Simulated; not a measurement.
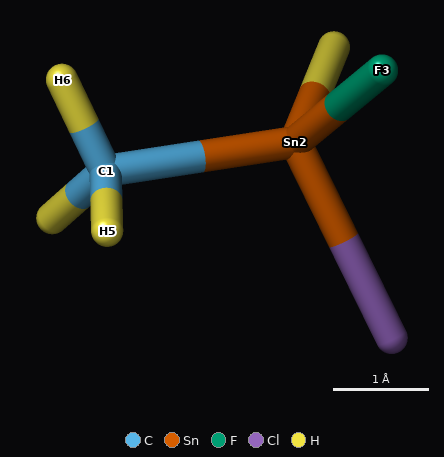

Fig. 1: The starting structure (stick view, seen at a tilt; atoms are numbered from 1 in the order of the input). Sticks mark near contacts.

Run report: CH$_{4}$ClFSn, molecular dynamics

System: CH$_{4}$ClFSn, SMILES [CH3][SnH]([F])[Cl].
Method: RKS BLYP-d3bjatm/def2-SVP.

The geometry comes from this level: PBE0-D4/def2-TZVP. Figures and captions count atoms from 1; the log counts them from 0 in places.

### Input
```yaml
crystal:
  periodic: [false, false, false]
  atoms:
    - {symbol: C, position_ang: [-0.274081, 1.144825, 0.187290]}
    - {symbol: Sn, position_ang: [0.291330, -0.825624, -0.328324]}
    - {symbol: F, position_ang: [1.796050, -1.250305, 0.784168]}
    - {symbol: Cl, position_ang: [-1.370120, -2.291780, 0.359074]}
    - {symbol: H, position_ang: [-0.471735, 1.169486, 1.258052]}
    - {symbol: H, position_ang: [0.536400, 1.831718, -0.054551]}
    - {symbol: H, position_ang: [-1.174024, 1.424959, -0.359030]}
    - {symbol: H, position_ang: [0.758382, -1.260479, -1.902480]}
basis:
  gaussian: {orbitals: def2-SVP}
hamiltonian: {xc: {name: BLYP}, dispersion: d3bjatm}
md: {timestep: 1 fs, n_steps: 20, ensemble: nve, temperature: 300, initial_velocities: maxwell_boltzmann, seed: 755}
```

Machine: 4 threads of Intel Xeon, 15 GiB of memory available, shared host.

Launch command:
```bash
dft run in.yaml --threads 4 --pin off --events-out ev --progress --plain --max-ram 10444MiB
```

### What the program printed
```
Functional definition: BLYP
  name "BLYP"
  cite "Becke, Phys. Rev. A 38, 3098 (1988) doi:10.1103/PhysRevA.38.3098"
  cite "Lee, Yang & Parr, Phys. Rev. B 37, 785 (1988) doi:10.1103/PhysRevB.37.785"
  parameter beta = 0.0042
  parameter a = 0.04918
  parameter b = 0.132
  parameter c = 0.2533
  parameter d = 0.349
  exchange = b88_x(beta = beta)
  correlation = lyp_c(a = a, b = b, c = c, d = d)
1024 factors; their error is unknown
mean field evaluation 1: about -22154.9009 eV, gradient 6.8e1 eV
mean field evaluation 2: about -22118.5128 eV, gradient 1.5e2 eV
mean field evaluation 4: about -22164.9158 eV, gradient 1.3e1 eV
mean field evaluation 8: about -22165.2560 eV, gradient 5.9e-2 eV
mean field evaluation 16: about -22165.2216 eV, gradient 5.6e-5 eV
mean field -22165.22159162 eV, -814.5568693651 hartree, gradient 5.6e-5 eV, S^2 0.000000; 0 other end points of the search recorded, 0 dependent functions left out
the calculation of the forces begins
reference -22165.22192984 eV, -814.5568817945 hartree; 29, 29 occupied and 63, 63 virtual orbitals, 1024 factors
md step     0: t =     0.00 fs  T =   300.0 K  F+E_penalty+E_count = -22165.58362768 eV  E_kin = 0.232668 eV  conserved = -22165.35095968 eV  (27 SCF iters)
these checks for a lower state are left out or cut short: starts, cluster_reference, orbital_swaps, neighbouring_geometries, increment
1024 factors; their error is unknown
mean field -22165.17964206 eV, -814.5553277472 hartree, gradient 1.4e-5 eV, S^2 0.000000; 0 other end points of the search recorded, 0 dependent functions left out
[... from here on the field's lines of each further geometry are left out, up to the last ...]
md step     1: t =     1.00 fs  T =   248.8 K  F+E_penalty+E_count = -22165.54196378 eV  E_kin = 0.192972 eV  conserved = -22165.34899190 eV  (30 SCF iters, 3 dispersion substeps)
md step     2: t =     2.00 fs  T =   196.4 K  F+E_penalty+E_count = -22165.49963118 eV  E_kin = 0.152355 eV  conserved = -22165.34727667 eV  (29 SCF iters, 3 dispersion substeps)
md step     3: t =     3.00 fs  T =   173.1 K  F+E_penalty+E_count = -22165.48190631 eV  E_kin = 0.134238 eV  conserved = -22165.34766786 eV  (30 SCF iters, 3 dispersion substeps)
md step     4: t =     4.00 fs  T =   174.8 K  F+E_penalty+E_count = -22165.48438184 eV  E_kin = 0.135568 eV  conserved = -22165.34881383 eV  (30 SCF iters, 3 dispersion substeps)
md step     5: t =     5.00 fs  T =   181.4 K  F+E_penalty+E_count = -22165.48997814 eV  E_kin = 0.140692 eV  conserved = -22165.34928579 eV  (31 SCF iters, 3 dispersion substeps)
md step     6: t =     6.00 fs  T =   182.1 K  F+E_penalty+E_count = -22165.49037681 eV  E_kin = 0.141265 eV  conserved = -22165.34911209 eV  (30 SCF iters, 3 dispersion substeps)
md step     7: t =     7.00 fs  T =   179.1 K  F+E_penalty+E_count = -22165.48758340 eV  E_kin = 0.138912 eV  conserved = -22165.34867114 eV  (30 SCF iters, 3 dispersion substeps)
md step     8: t =     8.00 fs  T =   180.0 K  F+E_penalty+E_count = -22165.48800363 eV  E_kin = 0.139601 eV  conserved = -22165.34840268 eV  (29 SCF iters, 3 dispersion substeps)
md step     9: t =     9.00 fs  T =   188.0 K  F+E_penalty+E_count = -22165.49473303 eV  E_kin = 0.145781 eV  conserved = -22165.34895182 eV  (30 SCF iters, 3 dispersion substeps)
md step    10: t =    10.00 fs  T =   192.5 K  F+E_penalty+E_count = -22165.49913040 eV  E_kin = 0.149257 eV  conserved = -22165.34987314 eV  (31 SCF iters, 3 dispersion substeps)
md step    11: t =    11.00 fs  T =   180.3 K  F+E_penalty+E_count = -22165.48912831 eV  E_kin = 0.139831 eV  conserved = -22165.34929734 eV  (30 SCF iters, 3 dispersion substeps)
md step    12: t =    12.00 fs  T =   163.8 K  F+E_penalty+E_count = -22165.47440691 eV  E_kin = 0.127050 eV  conserved = -22165.34735697 eV  (29 SCF iters, 3 dispersion substeps)
md step    13: t =    13.00 fs  T =   174.5 K  F+E_penalty+E_count = -22165.48236209 eV  E_kin = 0.135359 eV  conserved = -22165.34700265 eV  (30 SCF iters, 3 dispersion substeps)
md step    14: t =    14.00 fs  T =   218.1 K  F+E_penalty+E_count = -22165.51795982 eV  E_kin = 0.169171 eV  conserved = -22165.34878865 eV  (30 SCF iters, 3 dispersion substeps)
md step    15: t =    15.00 fs  T =   264.8 K  F+E_penalty+E_count = -22165.55556052 eV  E_kin = 0.205362 eV  conserved = -22165.35019807 eV  (30 SCF iters, 3 dispersion substeps)
md step    16: t =    16.00 fs  T =   287.6 K  F+E_penalty+E_count = -22165.57314423 eV  E_kin = 0.223034 eV  conserved = -22165.35011004 eV  (30 SCF iters, 3 dispersion substeps)
md step    17: t =    17.00 fs  T =   285.6 K  F+E_penalty+E_count = -22165.57076890 eV  E_kin = 0.221503 eV  conserved = -22165.34926576 eV  (31 SCF iters, 3 dispersion substeps)
md step    18: t =    18.00 fs  T =   274.6 K  F+E_penalty+E_count = -22165.56146592 eV  E_kin = 0.212993 eV  conserved = -22165.34847266 eV  (27 SCF iters, 3 dispersion substeps)
md step    19: t =    19.00 fs  T =   270.3 K  F+E_penalty+E_count = -22165.55794160 eV  E_kin = 0.209624 eV  conserved = -22165.34831726 eV  (30 SCF iters, 3 dispersion substeps)
the calculation of the forces begins
reference -22165.20646234 eV, -814.5563133744 hartree; 29, 29 occupied and 63, 63 virtual orbitals, 1024 factors
1024 factors; their error is unknown
mean field -22165.20612346 eV, -814.5563009207 hartree, gradient 1.8e-5 eV, S^2 0.000000; 1 other end points of the search recorded, 0 dependent functions left out
the calculation of the forces begins
reference -22165.20646234 eV, -814.5563133744 hartree; 29, 29 occupied and 63, 63 virtual orbitals, 1024 factors
md step    20: t =    20.00 fs  T =   275.2 K  F+E_penalty+E_count = -22165.56254673 eV  E_kin = 0.213443 eV  conserved = -22165.34910350 eV  (27 SCF iters, 3 dispersion substeps)
```

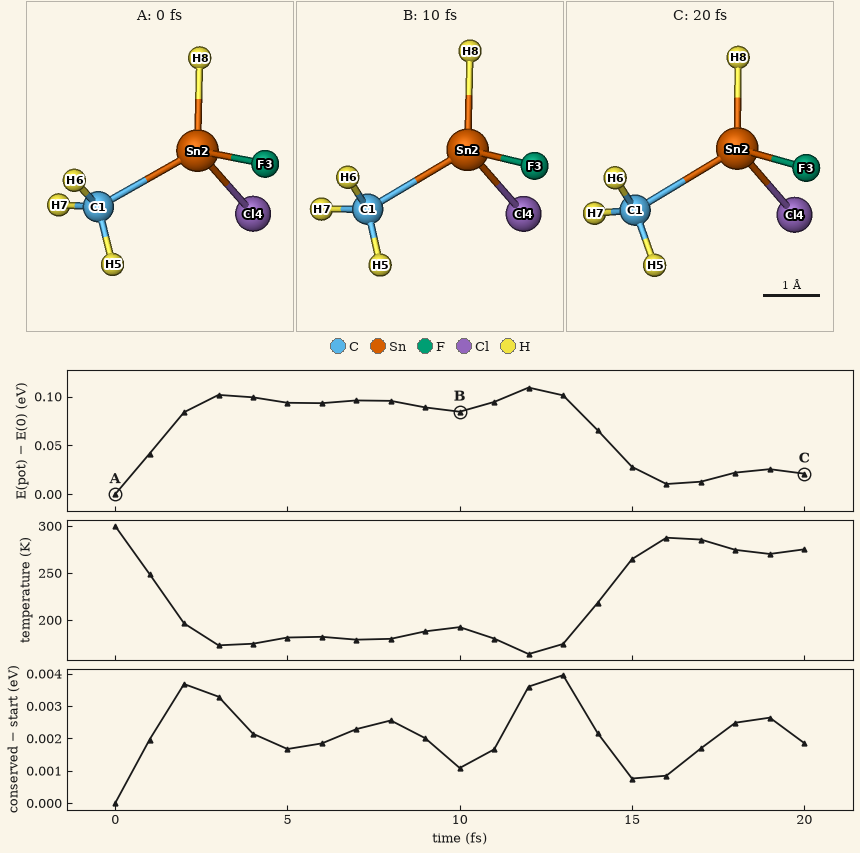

Fig. 2: Frames of the molecular dynamics (ball-and-stick, seen at an oblique angle) above the curves, on which the letters mark them. The trajectory kept here has 21 frames over 20 fs. The temperature starts at 300 K, ranges from 164 to 300 K and averages 235 K over the second half. The potential energy ends 0.021 eV above its first value. The conserved quantity stays within 0.004 eV. After an unweighted best fit of the last frame on the first, the root-mean-square displacement is 0.07 Å, and H7 has moved furthest (0.13 Å).

```
Total energy: -22165.56288562 eV, -814.5694116882 hartree
Atom 0 at    -0.276115     1.228396     0.258865 Å, force     0.238430    -0.439407    -1.229860 eV/Å
Atom 1 at     0.291372    -0.830887    -0.359677 Å, force    -0.024984     1.082850     1.311650 eV/Å
Atom 2 at     1.781570    -1.253228     0.868406 Å, force    -0.004179     0.029391    -0.196116 eV/Å
Atom 3 at    -1.365554    -2.305843     0.388132 Å, force    -0.502681    -0.433377     0.083302 eV/Å
Atom 4 at    -0.385249     1.176286     1.334957 Å, force    -0.007232     0.045973     0.737696 eV/Å
Atom 5 at     0.611923     1.838352    -0.047367 Å, force    -0.587461     0.037644     0.170345 eV/Å
Atom 6 at    -1.242423     1.530148    -0.222083 Å, force     0.568463    -0.022071     0.108708 eV/Å
Atom 7 at     0.796344    -1.205431    -1.893622 Å, force     0.319643    -0.301002    -0.985725 eV/Å
Dipole moment:    -0.135714     0.561909    -0.459326 e Å
```

### Trajectory as extended XYZ (Å, eV, eV/Å), 12 of the 21 frames kept, from step=0 to step=20
```
8
Properties=species:S:1:pos:R:3:forces:R:3 step=0 time_fs=0.0 energy=-22165.58363 temperature=300.0
C    -0.2741    1.1448    0.1873   -0.0633   0.2031   0.0110
Sn    0.2913   -0.8256   -0.3283   -0.1653   0.2807  -0.7416
F     1.7960   -1.2503    0.7842    0.9982  -0.2758   0.7130
Cl   -1.3701   -2.2918    0.3591   -0.7358  -0.6229   0.2898
H    -0.4717    1.1695    1.2581   -0.1039   0.0022   0.5436
H     0.5364    1.8317   -0.0546    0.4091   0.3565  -0.1243
H    -1.1740    1.4250   -0.3590   -0.4583   0.1503  -0.2735
H     0.7584   -1.2605   -1.9025    0.1193  -0.0941  -0.4179
8
Properties=species:S:1:pos:R:3:forces:R:3 step=2 time_fs=2.0 energy=-22165.49963 temperature=196.4
C    -0.2790    1.1432    0.1925    0.2555   0.0700   1.3367
Sn    0.2922   -0.8271   -0.3303   -0.6486   0.6400  -0.1866
F     1.7838   -1.2479    0.7851    1.2065  -0.3178   0.8677
Cl   -1.3658   -2.2897    0.3606   -0.7845  -0.6810   0.3042
H    -0.4499    1.1998    1.3018    0.0024  -0.1071  -0.5616
H     0.5313    1.8142   -0.0625    0.7301   0.4917  -0.1408
H    -1.1454    1.4766   -0.3440   -1.0918   0.1833  -0.5155
H     0.7491   -1.2500   -1.8591    0.3305  -0.2791  -1.1039
8
Properties=species:S:1:pos:R:3:forces:R:3 step=4 time_fs=4.0 energy=-22165.48438 temperature=174.8
C    -0.2833    1.1421    0.2016    0.1600   1.0014   0.8903
Sn    0.2928   -0.8284   -0.3323   -0.8811   0.7832  -0.1837
F     1.7740   -1.2462    0.7879    1.3429  -0.3430   0.9657
Cl   -1.3623   -2.2883    0.3625   -0.8166  -0.7254   0.3093
H    -0.4283    1.2260    1.3259   -0.0148  -0.1907  -0.9273
H     0.5518    1.8139   -0.0751    0.1781  -0.0003   0.0744
H    -1.1547    1.5339   -0.3464   -0.3224  -0.2433   0.0347
H     0.7521   -1.2498   -1.8563    0.3538  -0.2819  -1.1634
8
Properties=species:S:1:pos:R:3:forces:R:3 step=5 time_fs=5.0 energy=-22165.48998 temperature=181.4
C    -0.2852    1.1425    0.2074    0.1077   1.5050   0.2277
Sn    0.2931   -0.8289   -0.3333   -0.8806   0.7652  -0.4325
F     1.7701   -1.2456    0.7899    1.3792  -0.3483   0.9883
Cl   -1.3609   -2.2879    0.3636   -0.8262  -0.7419   0.3077
H    -0.4176    1.2365    1.3250   -0.0640  -0.2053  -0.7286
H     0.5662    1.8150   -0.0810   -0.1763  -0.2650   0.1906
H    -1.1664    1.5603   -0.3488    0.1822  -0.5072   0.3535
H     0.7587   -1.2539   -1.8720    0.2779  -0.2023  -0.9068
8
Properties=species:S:1:pos:R:3:forces:R:3 step=7 time_fs=7.0 energy=-22165.48758 temperature=179.1
C    -0.2887    1.1472    0.2190    0.2047   1.8581  -1.1787
Sn    0.2933   -0.8298   -0.3355   -0.7396   0.6545  -1.1089
F     1.7644   -1.2449    0.7956    1.3828  -0.3421   0.9772
Cl   -1.3587   -2.2877    0.3660   -0.8326  -0.7625   0.2972
H    -0.3986    1.2518    1.3061   -0.1896  -0.1774   0.2364
H     0.5876    1.8082   -0.0865   -0.5507  -0.4711   0.2924
H    -1.1812    1.5968   -0.3414    0.6784  -0.7820   0.6238
H     0.7789   -1.2668   -1.9259    0.0464   0.0226  -0.1395
8
Properties=species:S:1:pos:R:3:forces:R:3 step=9 time_fs=9.0 energy=-22165.49473 temperature=188.0
C    -0.2915    1.1577    0.2270    0.4773   1.2119  -1.5149
Sn    0.2933   -0.8305   -0.3381   -0.5496   0.5648  -1.5901
F     1.7615   -1.2450    0.8033    1.2967  -0.3121   0.8953
Cl   -1.3575   -2.2884    0.3687   -0.8224  -0.7650   0.2790
H    -0.3867    1.2602    1.2958   -0.2356  -0.1653   0.9454
H     0.5894    1.7846   -0.0814   -0.2947  -0.1643   0.1675
H    -1.1722    1.6045   -0.3115    0.2822  -0.5734   0.3006
H     0.8010   -1.2790   -1.9855   -0.1538   0.2034   0.5171
8
Properties=species:S:1:pos:R:3:forces:R:3 step=11 time_fs=11.0 energy=-22165.48913 temperature=180.3
C    -0.2927    1.1720    0.2305    0.8125  -0.0173   0.0014
Sn    0.2931   -0.8310   -0.3411   -0.3756   0.5331  -1.7016
F     1.7613   -1.2456    0.8127    1.1327  -0.2614   0.7535
Cl   -1.3572   -2.2899    0.3717   -0.7963  -0.7478   0.2549
H    -0.3834    1.2620    1.3181   -0.1350  -0.2409   0.3447
H     0.5811    1.7555   -0.0702    0.3866   0.4474  -0.1004
H    -1.1541    1.5912   -0.2712   -0.7663   0.0026  -0.4104
H     0.8174   -1.2836   -2.0260   -0.2585   0.2844   0.8579
8
Properties=species:S:1:pos:R:3:forces:R:3 step=13 time_fs=13.0 energy=-22165.48236 temperature=174.5
C    -0.2915    1.1863    0.2340    0.7791  -0.6620   1.2404
Sn    0.2928   -0.8314   -0.3447   -0.2198   0.5520  -1.4761
F     1.7633   -1.2468    0.8237    0.9123  -0.1991   0.5679
Cl   -1.3577   -2.2922    0.3750   -0.7553  -0.7104   0.2256
H    -0.3852    1.2548    1.3529   -0.0030  -0.2615  -0.5865
H     0.5865    1.7428   -0.0625    0.6115   0.7552  -0.2127
H    -1.1636    1.5772   -0.2454   -1.0542   0.2512  -0.6499
H     0.8242   -1.2776   -2.0344   -0.2706   0.2747   0.8914
8
Properties=species:S:1:pos:R:3:forces:R:3 step=15 time_fs=15.0 energy=-22165.55556 temperature=264.8
C    -0.2878    1.1987    0.2410    0.2640  -0.2289   0.6630
Sn    0.2924   -0.8315   -0.3488   -0.0981   0.6372  -0.9451
F     1.7672   -1.2484    0.8359    0.6585  -0.1332   0.3561
Cl   -1.3590   -2.2952    0.3785   -0.7002  -0.6534   0.1914
H    -0.3873    1.2379    1.3671    0.0612  -0.1725  -0.7771
H     0.6128    1.7574   -0.0621   -0.0961   0.4488  -0.0153
H    -1.2093    1.5712   -0.2423    0.1030  -0.0809  -0.1026
H     0.8208   -1.2612   -2.0094   -0.1924   0.1828   0.6297
8
Properties=species:S:1:pos:R:3:forces:R:3 step=16 time_fs=16.0 energy=-22165.57314 temperature=287.6
C    -0.2856    1.2045    0.2455    0.0841   0.0247   0.0068
Sn    0.2922   -0.8315   -0.3509   -0.0620   0.7119  -0.5646
F     1.7697   -1.2493    0.8422    0.5251  -0.0997   0.2453
Cl   -1.3600   -2.2971    0.3803   -0.6672  -0.6177   0.1724
H    -0.3876    1.2266    1.3630    0.0594  -0.1088  -0.5367
H     0.6266    1.7721   -0.0628   -0.5217   0.2184   0.1157
H    -1.2340    1.5680   -0.2438    0.6987  -0.2344   0.1783
H     0.8161   -1.2501   -1.9871   -0.1164   0.1055   0.3827
8
Properties=species:S:1:pos:R:3:forces:R:3 step=18 time_fs=18.0 energy=-22165.56147 temperature=274.6
C    -0.2809    1.2163    0.2540    0.0272   0.1152  -1.2209
Sn    0.2918   -0.8314   -0.3554   -0.0447   0.9094   0.3852
F     1.7754   -1.2512    0.8553    0.2560  -0.0334   0.0219
Cl   -1.3625   -2.3012    0.3842   -0.5909  -0.5330   0.1306
H    -0.3867    1.2017    1.3432    0.0096  -0.0057   0.3320
H     0.6363    1.8061   -0.0598   -0.9423  -0.0683   0.2600
H    -1.2595    1.5541   -0.2399    1.1839  -0.2837   0.3985
H     0.8043   -1.2259   -1.9345    0.1011  -0.1004  -0.3073
8
Properties=species:S:1:pos:R:3:forces:R:3 step=20 time_fs=20.0 energy=-22165.56255 temperature=275.2
C    -0.2761    1.2284    0.2589    0.2384  -0.4394  -1.2299
Sn    0.2914   -0.8309   -0.3597   -0.0250   1.0829   1.3116
F     1.7816   -1.2532    0.8684   -0.0042   0.0294  -0.1961
Cl   -1.3656   -2.3058    0.3881   -0.5027  -0.4334   0.0833
H    -0.3852    1.1763    1.3350   -0.0072   0.0460   0.7377
H     0.6119    1.8384   -0.0474   -0.5875   0.0376   0.1703
H    -1.2424    1.5301   -0.2221    0.5685  -0.0221   0.1087
H     0.7963   -1.2054   -1.8936    0.3196  -0.3010  -0.9857
```

### Key numbers

| quantity | value |
| --- | --- |
| outcome | finished |
| mean temperature over the second half | 235 K |
| trajectory | 20 steps, 20 fs |
| ensemble | nve |
| temperature in the input | 300 K |
| time step | 1 fs |
| potential energy (last step) | −22165.5629 eV |
| mean-field energy (last step) | −22165.2065 eV |
| dispersion energy (last step) | −0.3564 eV |
| SCF solution under orbital rotations (last step) | stable |
| largest force (length of the vector) (last step) | 1.701 eV/Å |
| dipole moment (last step) | 3.55 D |
| wall time | 13 s (CPU time 43 s) |
| peak memory | 0.15 GiB |

So short a trajectory is not equilibrated.
